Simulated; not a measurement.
# The hydrogen interstitial H_i (bond centre, by O) in LiLaO2 (P2_1/c) at charge 0

How does the lattice of LiLaO2 (P2_1/c) respond to H_i (bond centre, by O) at charge 0, and which states lie at the filling edge? The model is a cell of 64 host atoms with 1 H put in.

Program: an electronic-structure code. Level of theory: plane-wave PAW DFT, PBEsol; relaxation and single points of a defect supercell. Results are calculated unless marked as measured.

## (1) The starting structure

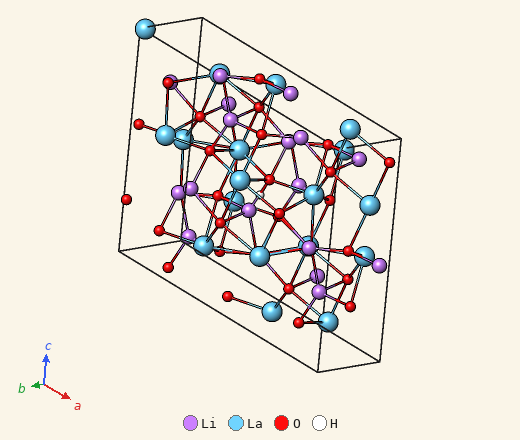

Start, viewed slightly off an axis; lithium purple, lanthanum blue, oxygen red, hydrogen white. Bonds to atoms that aren't drawn are left out. Some periodic images of atoms are drawn too.

The cell holds 65 atoms: 16 Li, 16 La, 32 O and 1 H. Cell: a = 10.981 Å, b = 9.563 Å, c = 10.981 Å, α = 111.2°, β = 111.8°, γ = 111.1°. It derives from LiLaO2 (space group P2_1/c). Nearest the centre at fractional (0.382, 0.327, 0.442): H65 at 0.00 Å, Li1 at 0.95 Å, O57 at 0.96 Å, O61 at 2.49 Å, La17 at 2.55 Å, O33 at 2.57 Å, La25 at 2.74 Å, Li12 at 2.78 Å.

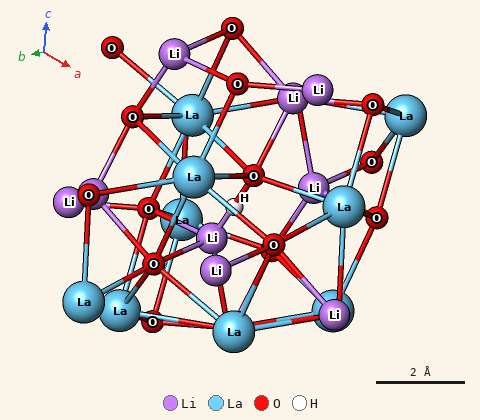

The atoms within 5 Å of the centre.

Screening for the image-charge correction: ε∞ = (4.50, 4.58, 4.51), ε0 = principal values (19.87, 20.07, 24.42), from a response run on this crystal (DFPT, PBEsol) at that run's own cell.

The cell's shortest repeat is 9.6 Å.

Spin is on, and the cell's moment is fixed at 1 μB.

## (2) Relaxation, PBEsol

Each atom starts 0.05 Å or so off its site in a random direction. Forces are taken at one point at (¼, ¼, ¼). The electron count is odd, so at least one spin is unpaired; this run locks the moment at 1 μB.

The input, q0_M1.relax/input.yaml:

```yaml
crystal:
  lattice:
    - [-7.10172383, 6.15869257, 5.67639954]
    - [4.55785073, -6.15869257, 5.72242795]
    - [7.10172383, 6.15869257, -5.67639954]
  atoms:
    - { symbol: Li, position: [0.33570452, 0.3238903, 0.34722589] }
    - { symbol: Li, position: [0.33570452, 0.8238903, 0.84722589] }
    - { symbol: Li, position: [0.83570452, 0.3238903, 0.84722589] }
    - { symbol: Li, position: [0.83570452, 0.8238903, 0.34722589] }
    - { symbol: Li, position: [0.02333559, 0.4261097, 0.26181421] }
    - { symbol: Li, position: [0.02333559, 0.9261097, 0.76181421] }
    - { symbol: Li, position: [0.52333559, 0.4261097, 0.76181421] }
    - { symbol: Li, position: [0.52333559, 0.9261097, 0.26181421] }
    - { symbol: Li, position: [0.16429548, 0.1761097, 0.65277411] }
    - { symbol: Li, position: [0.16429548, 0.6761097, 0.15277411] }
    - { symbol: Li, position: [0.66429548, 0.1761097, 0.15277411] }
    - { symbol: Li, position: [0.66429548, 0.6761097, 0.65277411] }
    - { symbol: Li, position: [0.47666441, 0.0738903, 0.73818579] }
    - { symbol: Li, position: [0.47666441, 0.5738903, 0.23818579] }
    - { symbol: Li, position: [0.97666441, 0.0738903, 0.23818579] }
    - { symbol: Li, position: [0.97666441, 0.5738903, 0.73818579] }
    - { symbol: La, position: [0.31346854, 0.49787746, 0.61403179] }
    - { symbol: La, position: [0.31346854, 0.99787746, 0.11403179] }
    - { symbol: La, position: [0.81346854, 0.49787746, 0.11403179] }
    - { symbol: La, position: [0.81346854, 0.99787746, 0.61403179] }
    - { symbol: La, position: [0.11615433, 0.25212254, 0.06559107] }
    - { symbol: La, position: [0.11615433, 0.75212254, 0.56559107] }
    - { symbol: La, position: [0.61615433, 0.25212254, 0.56559107] }
    - { symbol: La, position: [0.61615433, 0.75212254, 0.06559107] }
    - { symbol: La, position: [0.18653146, 0.00212254, 0.38596821] }
    - { symbol: La, position: [0.18653146, 0.50212254, 0.88596821] }
    - { symbol: La, position: [0.68653146, 0.00212254, 0.88596821] }
    - { symbol: La, position: [0.68653146, 0.50212254, 0.38596821] }
    - { symbol: La, position: [0.38384567, 0.24787746, 0.93440893] }
    - { symbol: La, position: [0.38384567, 0.74787746, 0.43440893] }
    - { symbol: La, position: [0.88384567, 0.24787746, 0.43440893] }
    - { symbol: La, position: [0.88384567, 0.74787746, 0.93440893] }
    - { symbol: O, position: [0.12729314, 0.05250471, 0.16469353] }
    - { symbol: O, position: [0.12729314, 0.55250471, 0.66469353] }
    - { symbol: O, position: [0.62729314, 0.05250471, 0.66469353] }
    - { symbol: O, position: [0.62729314, 0.55250471, 0.16469353] }
    - { symbol: O, position: [0.11218881, 0.19749529, 0.82478842] }
    - { symbol: O, position: [0.11218881, 0.69749529, 0.32478842] }
    - { symbol: O, position: [0.61218881, 0.19749529, 0.32478842] }
    - { symbol: O, position: [0.61218881, 0.69749529, 0.82478842] }
    - { symbol: O, position: [0.37270686, 0.44749529, 0.83530647] }
    - { symbol: O, position: [0.37270686, 0.94749529, 0.33530647] }
    - { symbol: O, position: [0.87270686, 0.44749529, 0.33530647] }
    - { symbol: O, position: [0.87270686, 0.94749529, 0.83530647] }
    - { symbol: O, position: [0.38781119, 0.30250471, 0.17521158] }
    - { symbol: O, position: [0.38781119, 0.80250471, 0.67521158] }
    - { symbol: O, position: [0.88781119, 0.30250471, 0.67521158] }
    - { symbol: O, position: [0.88781119, 0.80250471, 0.17521158] }
    - { symbol: O, position: [0.08328271, 0.18499896, 0.47130777] }
    - { symbol: O, position: [0.08328271, 0.68499896, 0.97130777] }
    - { symbol: O, position: [0.58328271, 0.18499896, 0.97130777] }
    - { symbol: O, position: [0.58328271, 0.68499896, 0.47130777] }
    - { symbol: O, position: [0.28630881, 0.06500104, 0.64828375] }
    - { symbol: O, position: [0.28630881, 0.56500104, 0.14828375] }
    - { symbol: O, position: [0.78630881, 0.06500104, 0.14828375] }
    - { symbol: O, position: [0.78630881, 0.56500104, 0.64828375] }
    - { symbol: O, position: [0.41671729, 0.31500104, 0.52869223] }
    - { symbol: O, position: [0.41671729, 0.81500104, 0.02869223] }
    - { symbol: O, position: [0.91671729, 0.31500104, 0.02869223] }
    - { symbol: O, position: [0.91671729, 0.81500104, 0.52869223] }
    - { symbol: O, position: [0.21369119, 0.43499896, 0.35171625] }
    - { symbol: O, position: [0.21369119, 0.93499896, 0.85171625] }
    - { symbol: O, position: [0.71369119, 0.43499896, 0.85171625] }
    - { symbol: O, position: [0.71369119, 0.93499896, 0.35171625] }
  supercell: [1, 1, 1]
  defects:
    - { interstitial: { symbol: H, position: [0.382164, 0.327148, 0.441644] } }
basis:
  ecutwfc: 420
  xc_grid: 2
hamiltonian:
  xc: pbesol
kpoints:
  mp_grid: { grid: [1, 1, 1], shift: [0.25, 0.25, 0.25] }
magnetization:
  spin_polarized: true
  initial_magnetization: 1
  spin_locking: { lock_magnetization: hard }
scf:
  occupations: { method: fixed }
  max_iter: 60
output:
  forces: true
  charged_corrections:
    epsilon: [4.5, 4.58, 4.51]
    static_epsilon: [[20.94, 0.0, 1.74], [0.0, 19.87, 0.0], [1.74, 0.0, 23.55]]
relax:
  f_tol: 0.02
  max_steps: 80
  random_displacement: { amplitude: 0.05, seed: 4965 }
checkpoint:
  write: "../q0_M1.relax.run"
  compress: false
  write_wavefunctions: true
  write_every: 100000
```

Run with:

```
$ dft run input.yaml --threads 4 --pin off --max-ram 7536MiB --backend cpu --events-out ev --progress --plain --runs-dir out
```

Numbers of over 12 decimals in the logs are rounded to 6 here.

The program printed:

```text
[... repeated set-up lines and file paths are left out, and long positions are rounded to six places ...]
Engine: dft, aarch64-unknown-linux-gnu
Pseudopotentials: kind: paw
Pseudopotential: Li, paw, valence charge 3, recommended cutoff 420 eV (normal), Li.paw
Pseudopotential: La, paw, valence charge 11, recommended cutoff 420 eV (normal), La.paw
Pseudopotential: O, paw, valence charge 6, recommended cutoff 420 eV (normal), O.paw
Pseudopotential: H, paw, valence charge 1, recommended cutoff 420 eV (normal), H.paw
Functional definition: PBEsol
  exchange = pbesol_x
  correlation = pbesol_c
Crystal: 65 atoms, lattice volume = 819.245 Å³
Basis set: ecut = 420 eV, 16015 PW (Γ), exchange–correlation on 150×128×150 points (8 copies of the dense FFT grid, shifted against one another)
Bands: 274, of which v1, the nominal top of the filled ones, is band 209 counted from 1 (208 counted from 0)
Symmetry: 1 space group operations
k-points: 1
Non-local potential: Li, projectors of the file, l = 0: 3, l = 1: 2, l = 2: 1
Non-local potential: La, projectors of the file, l = 0: 3, l = 1: 2, l = 2: 2, l = 3: 3
Non-local potential: O, projectors of the file, l = 0: 2, l = 1: 2, l = 2: 1
Non-local potential: H, projectors of the file, l = 0: 2, l = 1: 1
PAW form: soft (Blöchl's): semilocal exchange-correlation on the pseudo side does not see the compensation charge
PAW frozen core: La, regenerated for the run's functional, and the local potential with it (the file was generated under x = pbe(κ = 0.804, μ = 0.219515), c = pbe(β = 0.066725))
PAW frozen core: O, regenerated for the run's functional, and the local potential with it (the file was generated under x = pbe(κ = 0.804, μ = 0.219515), c = pbe(β = 0.066725))
PAW one-centre angular grid: Li, 110 points (default); XC on 64 Gauss nodes
PAW one-centre angular grid: La, 590 points (default); XC on 64 Gauss nodes
PAW one-centre angular grid: O, 110 points (default); XC on 64 Gauss nodes
PAW one-centre angular grid: H, 110 points (default); XC on 64 Gauss nodes
Initial density: superposition of atomic densities (chi_scale 0.1, normalization cell, long waves kept (reshape's long-wave potential 0.04 eV rms))
Starting moments: Σ|m| = 1 μB on 65 of 65 sites
Initial wavefunctions: pseudopotential atomic-orbital guess
Functional: x = pbesol(κ = 0.804, μ = 0.123457), c = pbesol(β = 0.046)
SCF iter   1: F=—  HF=-119892.286492 eV  |F-HF|=—  |Δ(HF+E_count)|=         —  Δρ=3.50e-2 (↑3.50e-2 ↓3.31e-2)  dr2=3.87e1  dr2_m=7.56e-2  M=1.000 μB ∫|m|=1.028 μB  β_m=0.30  ethr=3.10e-3  ⟨swp⟩=5.0  Hψ=1748  notcnv=0  defer=78
preconditioner: auto → Resta (q_TF=auto, 2.438 Å⁻¹)  ε∞=5.8  [insulator: Δε(μ)=0.084 eV  Ē_g=11.104 eV  n_scr=202 (ndim 8)  ℏωp=24.4 eV  f_vac=0.000  ε∞_Penn≈5.8]
spin=Collinear: Resta preconditioning applied to the charge; magnetization (m = ρ↑ − ρ↓) channel mixes plain (no charge-response kernel on spin).
SCF iter   2: F=—  HF=-119886.237961 eV  |F-HF|=—  |Δ(HF+E_count)|=    6.05e0  Δρ=1.53e-2 (↑1.51e-2 ↓1.53e-2)  dr2=9.53e0  dr2_m=1.57e-2  M=1.000 μB ∫|m|=1.014 μB  β_m=0.39  ethr=3.10e-3  ⟨swp⟩=5.0  Hψ=987  notcnv=0  defer=114
SCF iter   3: F=—  HF=-119885.354731 eV  |F-HF|=—  |Δ(HF+E_count)|=   8.83e-1  Δρ=9.02e-3 (↑8.75e-3 ↓9.02e-3)  dr2=3.49e0  dr2_m=6.69e-3  M=1.000 μB ∫|m|=1.017 μB  β_m=0.63  ethr=2.28e-3  ⟨swp⟩=5.0  Hψ=825  notcnv=0  defer=115
SCF iter   4: F=—  HF=-119885.051034 eV  |F-HF|=—  |Δ(HF+E_count)|=   3.04e-1  Δρ=2.11e-3 (↑2.11e-3 ↓1.93e-3)  dr2=1.64e-1  dr2_m=2.01e-3  M=1.000 μB ∫|m|=1.050 μB  β_m=0.69  ethr=8.36e-4  ⟨swp⟩=6.0  Hψ=852  notcnv=0  defer=126
SCF iter   5: F=—  HF=-119885.069176 eV  |F-HF|=—  |Δ(HF+E_count)|=   1.81e-2  Δρ=1.17e-3 (↑1.17e-3 ↓1.02e-3)  dr2=4.29e-2  dr2_m=4.39e-4  M=1.000 μB ∫|m|=1.055 μB  β_m=0.75  ethr=3.94e-5  ⟨swp⟩=5.0  Hψ=1129  notcnv=0  defer=127
SCF iter   6: F=—  HF=-119885.075488 eV  |F-HF|=—  |Δ(HF+E_count)|=   6.31e-3  Δρ=5.93e-4 (↑5.93e-4 ↓5.76e-4)  dr2=1.01e-2  dr2_m=5.73e-5  M=1.000 μB ∫|m|=1.055 μB  β_m=0.69  ethr=1.03e-5  ⟨swp⟩=5.0  Hψ=995  notcnv=0  defer=127
SCF iter   7: F=—  HF=-119885.074961 eV  |F-HF|=—  |Δ(HF+E_count)|=   5.27e-4  Δρ=1.96e-4 (↑1.96e-4 ↓1.86e-4)  dr2=1.22e-3  dr2_m=2.76e-5  M=1.000 μB ∫|m|=1.056 μB  β_m=0.77  ethr=2.41e-6  ⟨swp⟩=3.0  Hψ=809  notcnv=0  defer=127
SCF iter   8: F=—  HF=-119885.075338 eV  |F-HF|=—  |Δ(HF+E_count)|=   3.77e-4  Δρ=1.11e-4 (↑1.11e-4 ↓1.08e-4)  dr2=3.71e-4  dr2_m=2.80e-6  M=1.000 μB ∫|m|=1.056 μB  β_m=0.72  ethr=2.93e-7  ⟨swp⟩=3.0  Hψ=1003  notcnv=0  defer=127
SCF iter   9: F=—  HF=-119885.075326 eV  |F-HF|=—  |Δ(HF+E_count)|=   1.26e-5  Δρ=4.25e-5 (↑4.25e-5 ↓2.67e-5)  dr2=5.23e-5  dr2_m=2.05e-6  M=1.000 μB ∫|m|=1.056 μB  β_m=0.82  ethr=8.89e-8  ⟨swp⟩=3.0  Hψ=885  notcnv=0  defer=127
SCF iter  10: F=—  HF=-119885.075330 eV  |F-HF|=—  |Δ(HF+E_count)|=   4.01e-6  Δρ=1.33e-5 (↑1.33e-5 ↓1.20e-5)  dr2=6.20e-6  dr2_m=1.09e-7  M=1.000 μB ∫|m|=1.056 μB  β_m=0.82  ethr=2.40e-9  ⟨swp⟩=5.5  Hψ=1780  notcnv=0
SCF iter  11: F=—  HF=-119885.075330 eV  |F-HF|=—  |Δ(HF+E_count)|=   3.70e-7  Δρ=9.64e-6 (↑9.64e-6 ↓9.33e-6)  dr2=2.56e-6  dr2_m=4.51e-8  M=1.000 μB ∫|m|=1.056 μB  β_m=0.73  ethr=1.49e-9  ⟨swp⟩=4.0  Hψ=1345  notcnv=0
[...]
relax step   5: F+E_penalty+E_count = -119890.05171835 eV  Δ(F+E_penalty+E_count) = -4.286e-1 eV  max|allowed force component| = 3.935e-1 eV/Å  Δτ_max = 0.1970 Å  (7 SCF iters, dr2 threshold 1.00e-4 eV, accepted)
relax step   6: F+E_penalty+E_count = -119890.17161417 eV  Δ(F+E_penalty+E_count) = -1.199e-1 eV  max|allowed force component| = 5.161e-1 eV/Å  Δτ_max = 0.2000 Å  (8 SCF iters, dr2 threshold 1.02e-5 eV, accepted)
relax step   7: F+E_penalty+E_count = -119890.21452896 eV  Δ(F+E_penalty+E_count) = -4.291e-2 eV  max|allowed force component| = 4.177e-1 eV/Å  Δτ_max = 0.1953 Å  (7 SCF iters, dr2 threshold 1.76e-5 eV, accepted)
relax step   8: F+E_penalty+E_count = -119890.21595969 eV  Δ(F+E_penalty+E_count) = -1.431e-3 eV  max|allowed force component| = 2.975e-1 eV/Å  Δτ_max = 0.2000 Å  (7 SCF iters, dr2 threshold 1.00e-4 eV, accepted)
relax step   9: F+E_penalty+E_count = -119890.26595868 eV  Δ(F+E_penalty+E_count) = -5.000e-2 eV  max|allowed force component| = 2.190e-1 eV/Å  Δτ_max = 0.2000 Å  (6 SCF iters, dr2 threshold 4.49e-5 eV, accepted)
relax step  10: F+E_penalty+E_count = -119890.27895686 eV  Δ(F+E_penalty+E_count) = -1.300e-2 eV  max|allowed force component| = 3.556e-1 eV/Å  Δτ_max = 0.1564 Å  (7 SCF iters, dr2 threshold 2.43e-5 eV, accepted)
relax step  11: F+E_penalty+E_count = -119890.30159371 eV  Δ(F+E_penalty+E_count) = -2.264e-2 eV  max|allowed force component| = 1.248e-1 eV/Å  Δτ_max = 0.0950 Å  (5 SCF iters, dr2 threshold 6.85e-5 eV, accepted)
relax step  12: F+E_penalty+E_count = -119890.30447632 eV  Δ(F+E_penalty+E_count) = -2.883e-3 eV  max|allowed force component| = 3.662e-2 eV/Å  Δτ_max = 0.0252 Å  (6 SCF iters, dr2 threshold 1.92e-6 eV, accepted)
relax step  13: F+E_penalty+E_count = -119890.30564128 eV  Δ(F+E_penalty+E_count) = -1.165e-3 eV  max|allowed force component| = 2.118e-2 eV/Å  Δτ_max = 0.0219 Å  (7 SCF iters, accepted)
[...]
relax step  14: F+E_penalty+E_count = -119890.30587979 eV  Δ(F+E_penalty+E_count) = -2.385e-4 eV  max|allowed force component| = 1.862e-2 eV/Å  Δτ_max = 0.0102 Å  (7 SCF iters, accepted)
NSCF: frozen V_eff on 1 k-points
the band table was solved once a step of the walk had ended and its energy, with any forces and stress, was formed, with the checks that follow a solve (2761 applications of the Hamiltonian). They found nothing against the state; [...]
SCF converged after 7 iterations
Stability checked in part: among states of this total moment the steps that led to this state did not find it unstable. No probe was made; neither looks for a lower state of another moment (fixed_total_moment; see scf.lower_state_search)
Magnetization: 1.0000 μB (209.0000 up, 208.0000 down)
Absolute magnetization: 1.0415 μB (∫|ρ↑−ρ↓|, with the PAW one-centre terms)
Spin contamination: 0.0017 ħ² per cell (⟨S²⟩ above its minimum at these occupations)
Per-site moments (μB) at R_I (Å): [(0.00964418, 0.733547), (1.102260286253426e-5, 0.786381), (0.0002245, 0.775344), [... 62 left out ...]
Free energy (F): -119890.305880 eV
Harris-Foulkes:  -119890.305880 eV  (|F-HF|=4.22e-10)
Internal energy: -119890.305880 eV  (E = F + TS)
E sigma→0 (E₀):  -119890.305880 eV
Fermi energy:    11.700007 (↑ 11.700007, ↓ 8.577766) eV
--- Per-component energies (eV) ---
  E_band       = -1259.513243
  E_kinetic    = 9092.109493
  E_local      = -16076.378393  (includes V_loc(G=0)·N_el)
  E_nonlocal   = 2587.943872
  E_hartree    = 5579.805681
  E_xc         = -4770.680722
  E_vxc        = -5641.607800  (∫ρ·V_xc dr)
  E_paw        = -90457.480930  (= ΣΔE_a)
  E_vpaw       = -2381.267812  (= ΣTr[D̂ρ^β])
  E_aug_tail   = 0.076315  (compensation charges beyond the density's cutoff)
  E_ewald      = -25849.542562
  E_core_change = 3.841364  (= ΣΔE_core)
  E_smearing   = -0.000000  (= −TS)
  E_closure    = 0.000000  (closes the sum)
  Σ components = -119890.305880   (vs F -119890.305880, Δ=0.00e0)
--- Forces (eV/Å), atoms counted from 1 ---
  atom   1  Li     0.00992708     0.01510261    -0.01209480
  atom   2  Li    -0.00187007    -0.00064511     0.00284557
  [... 4 atoms left out ...]
  atom   7  Li    -0.00297877    -0.00055297     0.00149695
  [... 4 atoms left out ...]
  atom  12  Li     0.00051484    -0.00380691    -0.00141105
  [... 4 atoms left out ...]
  atom  17  La    -0.00361317     0.00175562     0.00740000
  [... 7 atoms left out ...]
  atom  25  La     0.00359078     0.00656532    -0.00205558
  [... 7 atoms left out ...]
  atom  33  O     -0.00065819    -0.00239051    -0.00295940
  [... 11 atoms left out ...]
  atom  45  O     -0.00109049    -0.00199808     0.00271117
  [... 11 atoms left out ...]
  atom  57  O      0.01146471     0.00092345    -0.01203565
  [... 3 atoms left out ...]
  atom  61  O     -0.00043101    -0.00314765     0.00672955
  [... 3 atoms left out ...]
  atom  65  H     -0.00835992    -0.00474155     0.01861785
  max |Σ_I F_I| component: 6.11e-6 eV/Å
--- Band table (eV) ---
  k-point 0 ↑: bands = ["-34.1518", "-33.9626", "-33.9461", "-33.9413", [... 266 left out ...] "14.0998", "14.1075", "14.1162", "14.1234"]
  k-point 0 ↓: bands = ["-34.1266", "-33.9623", "-33.9437", "-33.9407", [... 266 left out ...] "14.1092", "14.1137", "14.1248", "14.1324"]
--- Relaxed structure (14 steps of the walk, 14 accepted, 0 SCFs on fresh bases) ---
  F+E_penalty+E_count = -119890.30587979 eV   max|allowed force component| = 1.862e-2 eV/Å
  atoms:
    - { symbol: Li, position: [0.317908, 0.315249, 0.329455] }
    - { symbol: Li, position: [0.338266, 0.834108, 0.851095] }
    [... 4 atoms left out ...]
    - { symbol: Li, position: [0.524164, 0.429634, 0.767989] }
    [... 4 atoms left out ...]
    - { symbol: Li, position: [0.672107, 0.686618, 0.655327] }
    [... 4 atoms left out ...]
    - { symbol: La, position: [0.310055, 0.505826, 0.617858] }
    [... 7 atoms left out ...]
    - { symbol: La, position: [0.177313, -0.008154, 0.380904] }
    [... 7 atoms left out ...]
    - { symbol: O, position: [0.126567, 0.054325, 0.167030] }
    [... 11 atoms left out ...]
    - { symbol: O, position: [0.376126, 0.300008, 0.163060] }
    [... 11 atoms left out ...]
    - { symbol: O, position: [0.410768, 0.317736, 0.540215] }
    [... 3 atoms left out ...]
    - { symbol: O, position: [0.211138, 0.434822, 0.351596] }
    [... 3 atoms left out ...]
    - { symbol: H, position: [0.479847, 0.367049, 0.501073] }
```

Wall time 6.1 min (4 threads of Arm Neoverse V1, shared host); peak memory 2.6 GiB; 24 min of CPU time.

Step by step:

| step | energy less that of the first step (eV) | largest force component (eV/Å) |
| --- | --- | --- |
| 1 | 0.0000 | 13.0680 |
| 2 | -2.3987 | 6.8893 |
| 3 | -3.5456 | 3.9765 |
| 4 | -4.5478 | 1.5314 |
| 5 | -4.9764 | 0.3935 |
| 6 | -5.0963 | 0.5161 |
| 7 | -5.1392 | 0.4177 |
| 8 | -5.1406 | 0.2975 |
| 9 | -5.1906 | 0.2190 |
| 10 | -5.2036 | 0.3556 |
| 11 | -5.2263 | 0.1248 |
| 12 | -5.2291 | 0.0366 |
| 13 | -5.2303 | 0.0212 |
| 14 | -5.2306 | 0.0186 |

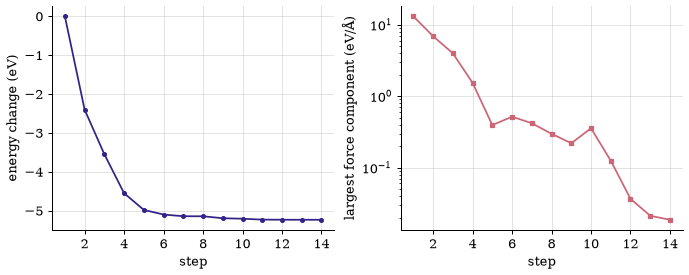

Energy and largest force along the relaxation.

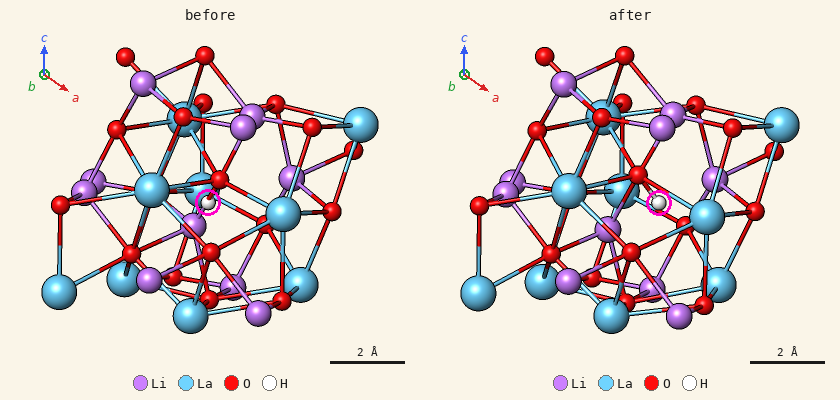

Before and after: the atoms that start within 5 Å of the centre. H65, which moves most, is ringed if it is among them.

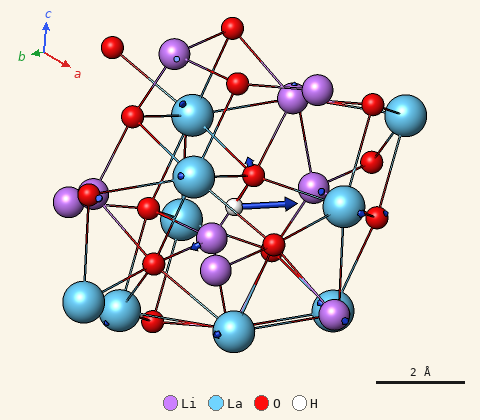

Displacements in the relaxation from the typed sites near the centre, exaggerated, the mean shift taken out; the longest in the cell stands for 0.86 Å.

The atoms that moved most (Å, from the sites as typed, ahead of the random displacement, the mean shift of all atoms taken out):

| atom | dx | dy | dz | length |
| --- | --- | --- | --- | --- |
| H65 | -0.091 | 0.725 | 0.446 | 0.856 |
| Li1 | -0.040 | -0.163 | -0.049 | 0.175 |
| O57 | 0.135 | 0.020 | -0.083 | 0.160 |
| O45 | -0.016 | -0.128 | -0.012 | 0.130 |
| La23 | -0.076 | 0.089 | 0.031 | 0.121 |
| O39 | -0.100 | 0.050 | 0.005 | 0.112 |
| Li4 | -0.021 | -0.009 | -0.098 | 0.100 |
| La17 | 0.087 | -0.043 | 0.005 | 0.097 |

The largest force component ends at 0.0186 eV/Å, within the tolerance of 0.02 eV/Å. The energy fell by 5.23 eV, counted from the randomly displaced start.

Neighbours of H65 at the end:

| atom | distance (Å) |
| --- | --- |
| O57 | 1.055 |
| Li1 | 1.778 |
| La23 | 2.324 |
| Li12 | 2.370 |
| Li7 | 2.578 |
| O56 | 2.639 |
| La28 | 3.016 |
| La17 | 3.034 |
| O52 | 3.050 |
| O40 | 3.060 |

(Part 1 of 2 ends here.)

[Logs are printed without paths, hosts, clocks, repeated set-up lines and the standing remarks that a program may print on its own settings, such as how far it seeks lower states.]

[Hosts, paths, dates, database ids (printed as entryN), source tags and the programs' standing remarks are cut or masked in the printed files.]

[A defect's name tells the site on which it was built; relaxed atoms can leave that site.]

[For some hosts the program warned that the k-mesh of the response run may be too coarse for force constants and the static dielectric constant; such warnings are not shown here.]
